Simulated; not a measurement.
# CH₅Al (singlet): one geometry, many settings

Aim: run CH₅Al (singlet) at one geometry under a spread of methods and options, and see what each costs and gives.

Computed with an electronic-structure code, Gaussian basis. Level: the settings change from run to run.

18 further runs of the same task are left out: 9 that didn't finish, 9 set aside as unsound or not needed.

### 1 The system

The geometry is a PBE0/def2-TZVP stationary point (not a proven minimum).

7 atoms, charge 0, spin multiplicity 1.

Atoms are counted from 1 here; the program's logs count them from 0.

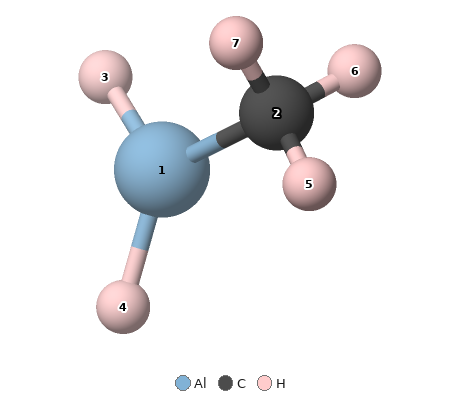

The structure; aluminium light blue, carbon dark grey, hydrogen pink; atoms are numbered from 1 in the order of the file.

As a file:

```
Al    0.0000    0.0002    0.6566
C     0.0000   -0.0066   -1.2942
H     0.0000    1.3841    1.4409
H     0.0000   -1.3526    1.4928
H     0.0000   -1.0105   -1.7238
H    -0.8749    0.5268   -1.6821
H     0.8749    0.5268   -1.6821
```

### 2 CASCI(6,3)/STO-3G

The input, in.yaml:

```yaml
crystal:
  periodic: [false, false, false]
  atoms:
    - {symbol: Al, position_ang: [0.000000, 0.000172, 0.656596]}
    - {symbol: C, position_ang: [0.000000, -0.006631, -1.294219]}
    - {symbol: H, position_ang: [0.000000, 1.384070, 1.440936]}
    - {symbol: H, position_ang: [0.000000, -1.352649, 1.492793]}
    - {symbol: H, position_ang: [0.000000, -1.010538, -1.723820]}
    - {symbol: H, position_ang: [-0.874941, 0.526768, -1.682149]}
    - {symbol: H, position_ang: [0.874941, 0.526768, -1.682149]}
basis:
  gaussian: {orbitals: STO-3G}
correlation: {active_space: {window: {electrons: 6, orbitals: 3}, fixed_orbitals: true}}
scf: {lower_state_search: full}
output: {forces: true}
```

Started as:

```
$ dft run in.yaml --threads 1 --pin off --events-out ev --progress --plain --max-ram 2393MiB
```

Standard output:

```text
Functional definition: HF
  name "HF"
  cite "Fock, Z. Phys. 61, 126 (1930) doi:10.1007/BF01340294"
  parent pbe
  exchange = exact_x
  correlation = 0
224 factors; integrals over basis functions are off by at most 8.7e-5 eV
mean field evaluation 1: about -7599.8605 eV, gradient 1.3e1 eV
mean field evaluation 2: about -7599.8938 eV, gradient 1.3e1 eV
mean field evaluation 4: about -7600.6375 eV, gradient 5.9e-1 eV
mean field evaluation 8: about -7600.6383 eV, gradient 1.0e-6 eV
mean field -7600.63829536 eV, -279.3183054569 hartree, gradient 2.7e-6 eV, S^2 0.000000; 0 other end points of the search recorded, 0 dependent functions left out
reference -7600.63829536 eV, -279.3183054569 hartree; 12, 12 occupied and 7, 7 virtual orbitals, 224 factors
state -7600.63829536 eV, -279.3183054569 hartree
the calculation of the forces begins
Total energy: -7600.63829536 eV, -279.3183054569 hartree
Atom 0 at     0.000000     0.000172     0.656596 Å, force    -0.000000     0.038666     1.431736 eV/Å
Atom 1 at     0.000000    -0.006631    -1.294219 Å, force     0.000000     0.285981     0.829344 eV/Å
Atom 2 at     0.000000     1.384070     1.440936 Å, force     0.000000    -2.141088    -1.277727 eV/Å
Atom 3 at     0.000000    -1.352649     1.492793 Å, force     0.000000     2.078971    -1.368354 eV/Å
Atom 4 at     0.000000    -1.010538    -1.723820 Å, force    -0.000000     0.439261     0.119112 eV/Å
Atom 5 at    -0.874941     0.526768    -1.682149 Å, force     0.389205    -0.350895     0.132944 eV/Å
Atom 6 at     0.874941     0.526768    -1.682149 Å, force    -0.389205    -0.350895     0.132944 eV/Å
Dipole moment:    -0.000000    -0.004641     0.019835 e Å
```

Run time: 0.12 s. Hardware: 1 thread of Arm Neoverse V2, shared host.

From the report: 1 determinant; active occupations 2.00, 2.00, 2.00. With so small a space the active step adds no correlation: the energy is the mean field's.

### 3 CCSD(T) on UHF/STO-3G

Edit in.yaml of step 2 so:

```diff
@@ -12,4 +12,4 @@
   gaussian: {orbitals: STO-3G}
-correlation: {active_space: {window: {electrons: 6, orbitals: 3}, fixed_orbitals: true}}
-scf: {lower_state_search: full}
+magnetization: {spin_polarized: true, initial_magnetization: 0}
+correlation: {method: ccsd_t, electrons: valence}
 output: {forces: true}
```

Launched as before.

Standard output:

```text
Functional definition: HF
  name "HF"
  cite "Fock, Z. Phys. 61, 126 (1930) doi:10.1007/BF01340294"
  parent pbe
  exchange = exact_x
  correlation = 0
224 factors; integrals over basis functions are off by at most 8.7e-5 eV
mean field evaluation 1: about -7599.8605 eV, gradient 9.0e0 eV
mean field evaluation 2: about -7599.8938 eV, gradient 9.0e0 eV
mean field evaluation 4: about -7600.6375 eV, gradient 4.2e-1 eV
mean field evaluation 8: about -7600.6383 eV, gradient 8.0e-7 eV
mean field -7600.63829536 eV, -279.3183054569 hartree, gradient 9.3e-6 eV, S^2 0.000000; 0 other end points of the search recorded, 0 dependent functions left out
6 core orbitals not correlated: weight in the atoms' cores, before any rotation towards them, 0.999 or more for the frozen orbitals, at most 0.000 for the correlated occupied ones
reference -7600.63829536 eV, -279.3183054569 hartree; 6, 6 occupied and 7, 7 virtual orbitals, 224 factors
second order -2.31986764 eV of doubles, -0.00000000 eV of singles
cycle   1  -2.89826028 eV  change   -5.8e-1 eV  update   6.0e-2
cycle   2  -3.19750277 eV  change   -3.0e-1 eV  update   2.3e-2
cycle   3  -3.20482696 eV  change   -7.3e-3 eV  update   2.7e-3
cycle   4  -3.20601305 eV  change   -1.2e-3 eV  update   8.4e-4
cycle   5  -3.20638850 eV  change   -3.8e-4 eV  update   2.4e-4
cycle   6  -3.20634496 eV  change    4.4e-5 eV  update   4.4e-5
cycle   7  -3.20634227 eV  change    2.7e-6 eV  update   1.2e-5
cycle   8  -3.20634510 eV  change   -2.8e-6 eV  update   3.9e-6
cycle   9  -3.20634324 eV  change    1.9e-6 eV  update   9.8e-7
perturbative correction -0.02132026 eV, -0.0007835050 hartree
the calculation of the forces begins
mean field evaluation 16: about -7600.6383 eV, gradient 9.3e-6 eV
Total energy: -7603.86595886 eV, -279.4369199027 hartree
Atom 0 at     0.000000     0.000172     0.656596 Å, force    -0.000000     0.032670     1.194339 eV/Å
Atom 1 at     0.000000    -0.006631    -1.294219 Å, force     0.000000     0.181970     1.494962 eV/Å
Atom 2 at     0.000000     1.384070     1.440936 Å, force     0.000000    -1.481714    -0.896981 eV/Å
Atom 3 at     0.000000    -1.352649     1.492793 Å, force     0.000000     1.433579    -0.959337 eV/Å
Atom 4 at     0.000000    -1.010538    -1.723820 Å, force     0.000000    -0.564260    -0.316695 eV/Å
Atom 5 at    -0.874941     0.526768    -1.682149 Å, force    -0.480601     0.198878    -0.258144 eV/Å
Atom 6 at     0.874941     0.526768    -1.682149 Å, force     0.480601     0.198878    -0.258144 eV/Å
Dipole moment:     0.000000    -0.003174     0.013000 e Å
```

It took 0.3 s on 1 thread of Arm Neoverse V2, shared host.

From the report: ⟨S²⟩ of the determinant 0.000 (pure singlet: 0.00); correlation -3.2277 eV; T1 0.006; largest double amplitude 0.07.

### 4 CISD/6-31G*

Edit in.yaml of step 3 so:

```diff
@@ -11,5 +11,4 @@
 basis:
-  gaussian: {orbitals: STO-3G}
-magnetization: {spin_polarized: true, initial_magnetization: 0}
-correlation: {method: ccsd_t, electrons: valence}
+  gaussian: {orbitals: "6-31G*"}
+correlation: {active_space: {ras: {orbitals: [6, 0, 32], electrons: 12, max_holes: 2, max_particles: 2}, fixed_orbitals: true}}
 output: {forces: true}
```

The command is unchanged.

Standard output:

```text
Functional definition: HF
  name "HF"
  cite "Fock, Z. Phys. 61, 126 (1930) doi:10.1007/BF01340294"
  parent pbe
  exchange = exact_x
  correlation = 0
467 factors; integrals over basis functions are off by at most 8.9e-4 eV
mean field evaluation 1: about -7690.3417 eV, gradient 2.1e1 eV
mean field evaluation 2: about -7690.3453 eV, gradient 2.1e1 eV
mean field evaluation 4: about -7691.6314 eV, gradient 1.8e0 eV
mean field evaluation 8: about -7691.6449 eV, gradient 3.7e-6 eV
mean field -7691.64493853 eV, -282.6627379067 hartree, gradient 1.2e-6 eV, S^2 0.000000; 0 other end points of the search recorded, 0 dependent functions left out
reference -7691.64493853 eV, -282.6627379067 hartree; 12, 12 occupied and 32, 32 virtual orbitals, 467 factors
state -7697.10959370 eV, -282.8635602801 hartree
the calculation of the forces begins
Total energy: -7697.10959370 eV, -282.8635602801 hartree
Atom 0 at     0.000000     0.000172     0.656596 Å, force    -0.000000    -0.012384     0.119274 eV/Å
Atom 1 at     0.000000    -0.006631    -1.294219 Å, force    -0.000000     0.034445    -0.085194 eV/Å
Atom 2 at     0.000000     1.384070     1.440936 Å, force    -0.000000     0.079133     0.052356 eV/Å
Atom 3 at     0.000000    -1.352649     1.492793 Å, force    -0.000000    -0.076327     0.057852 eV/Å
Atom 4 at     0.000000    -1.010538    -1.723820 Å, force     0.000000    -0.028888    -0.046588 eV/Å
Atom 5 at    -0.874941     0.526768    -1.682149 Å, force    -0.027419     0.002010    -0.048850 eV/Å
Atom 6 at     0.874941     0.526768    -1.682149 Å, force     0.027419     0.002010    -0.048850 eV/Å
Dipole moment:     0.000000     0.000882    -0.134496 e Å
```

Wall time 1.2 s (1 thread of Arm Neoverse V2, shared host).

From the report: 28,099 determinants.

### 5 CISD/cc-pVDZ

Edit in.yaml of step 4 so:

```diff
@@ -11,4 +11,5 @@
 basis:
-  gaussian: {orbitals: "6-31G*"}
-correlation: {active_space: {ras: {orbitals: [6, 0, 32], electrons: 12, max_holes: 2, max_particles: 2}, fixed_orbitals: true}}
+  gaussian: {orbitals: cc-pVDZ}
+correlation: {active_space: {ras: {orbitals: [6, 0, 45], electrons: 12, max_holes: 2, max_particles: 2}, fixed_orbitals: true}}
+accuracy: high
 output: {forces: true}
```

Launched as before.

Standard output:

```text
Functional definition: HF
  name "HF"
  cite "Fock, Z. Phys. 61, 126 (1930) doi:10.1007/BF01340294"
  parent pbe
  exchange = exact_x
  correlation = 0
1323 factors; integrals over basis functions are off by at most 3.3e-9 eV
mean field evaluation 1: about -7690.5880 eV, gradient 2.3e1 eV
mean field evaluation 2: about -7690.5911 eV, gradient 2.3e1 eV
mean field evaluation 4: about -7692.0906 eV, gradient 1.9e0 eV
mean field evaluation 8: about -7692.1067 eV, gradient 2.1e-4 eV
mean field -7692.10674848 eV, -282.6797091094 hartree, gradient 1.9e-8 eV, S^2 0.000000; 0 other end points of the search recorded, 0 dependent functions left out
reference -7692.10674848 eV, -282.6797091094 hartree; 12, 12 occupied and 45, 45 virtual orbitals, 1323 factors
state -7698.54822717 eV, -282.9164290852 hartree
the calculation of the forces begins
mean field evaluation 16: about -7692.1067 eV, gradient 1.9e-8 eV
Total energy: -7698.54822717 eV, -282.9164290852 hartree
Atom 0 at     0.000000     0.000172     0.656596 Å, force    -0.000000     0.006453     0.408054 eV/Å
Atom 1 at     0.000000    -0.006631    -1.294219 Å, force     0.000000    -0.008955     0.005800 eV/Å
Atom 2 at     0.000000     1.384070     1.440936 Å, force    -0.000000    -0.024401    -0.007601 eV/Å
Atom 3 at     0.000000    -1.352649     1.492793 Å, force     0.000000     0.025010    -0.011140 eV/Å
Atom 4 at     0.000000    -1.010538    -1.723820 Å, force     0.000000    -0.309891    -0.150446 eV/Å
Atom 5 at    -0.874941     0.526768    -1.682149 Å, force    -0.265617     0.155892    -0.122333 eV/Å
Atom 6 at     0.874941     0.526768    -1.682149 Å, force     0.265617     0.155892    -0.122333 eV/Å
Dipole moment:    -0.000000    -0.001404    -0.151082 e Å
```

Run time: 4.4 s. Hardware: 1 thread of Arm Neoverse V2, shared host; peak memory 0.3 GiB.

From the report: 53,881 determinants.

### 6 CCSD on RHF/cc-pVDZ

Edit in.yaml of step 5 so:

```diff
@@ -12,4 +12,4 @@
   gaussian: {orbitals: cc-pVDZ}
-correlation: {active_space: {ras: {orbitals: [6, 0, 45], electrons: 12, max_holes: 2, max_particles: 2}, fixed_orbitals: true}}
-accuracy: high
-output: {forces: true}
+magnetization: {spin_polarized: false}
+correlation: {method: ccsd, electrons: valence}
+scf: {omitted_lower_state_checks: [cluster_reference]}
```

Launched as before.

Standard output:

```text
Functional definition: HF
  name "HF"
  cite "Fock, Z. Phys. 61, 126 (1930) doi:10.1007/BF01340294"
  parent pbe
  exchange = exact_x
  correlation = 0
these checks for a lower state are left out or cut short: cluster_reference
527 factors; integrals over basis functions are off by at most 9.4e-4 eV
mean field evaluation 1: about -7690.5906 eV, gradient 2.3e1 eV
mean field evaluation 2: about -7690.5916 eV, gradient 2.3e1 eV
mean field evaluation 4: about -7692.0907 eV, gradient 1.9e0 eV
mean field evaluation 8: about -7692.1067 eV, gradient 2.1e-4 eV
mean field -7692.10667930 eV, -282.6797065671 hartree, gradient 8.1e-7 eV, S^2 0.000000; 0 other end points of the search recorded, 0 dependent functions left out
6 core orbitals not correlated: weight in the atoms' cores, before any rotation towards them, 1.000 or more for the frozen orbitals, at most 0.000 for the correlated occupied ones
reference -7692.10667930 eV, -282.6797065671 hartree; 6, 6 occupied and 45, 45 virtual orbitals, 527 factors
second order -6.00787648 eV of doubles, -0.00000000 eV of singles
cycle   1  -6.72202351 eV  change   -7.1e-1 eV  update   6.0e-2
cycle   2  -6.97740179 eV  change   -2.6e-1 eV  update   1.9e-2
cycle   3  -6.99321257 eV  change   -1.6e-2 eV  update   4.8e-3
cycle   4  -6.99269678 eV  change    5.2e-4 eV  update   1.6e-3
cycle   5  -6.99253141 eV  change    1.7e-4 eV  update   4.3e-4
cycle   6  -6.99246118 eV  change    7.0e-5 eV  update   1.3e-4
cycle   7  -6.99245019 eV  change    1.1e-5 eV  update   3.5e-5
cycle   8  -6.99245082 eV  change   -6.3e-7 eV  update   1.0e-5
Total energy: -7699.09913012 eV, -282.9366743951 hartree
Checks for a lower state left out: cluster_reference
```

It took 0.45 s on 1 thread of Arm Neoverse V2, shared host.

From the report: correlation -6.9925 eV; T1 0.008; largest double amplitude 0.04.

(Part 1 of 2 ends here.)
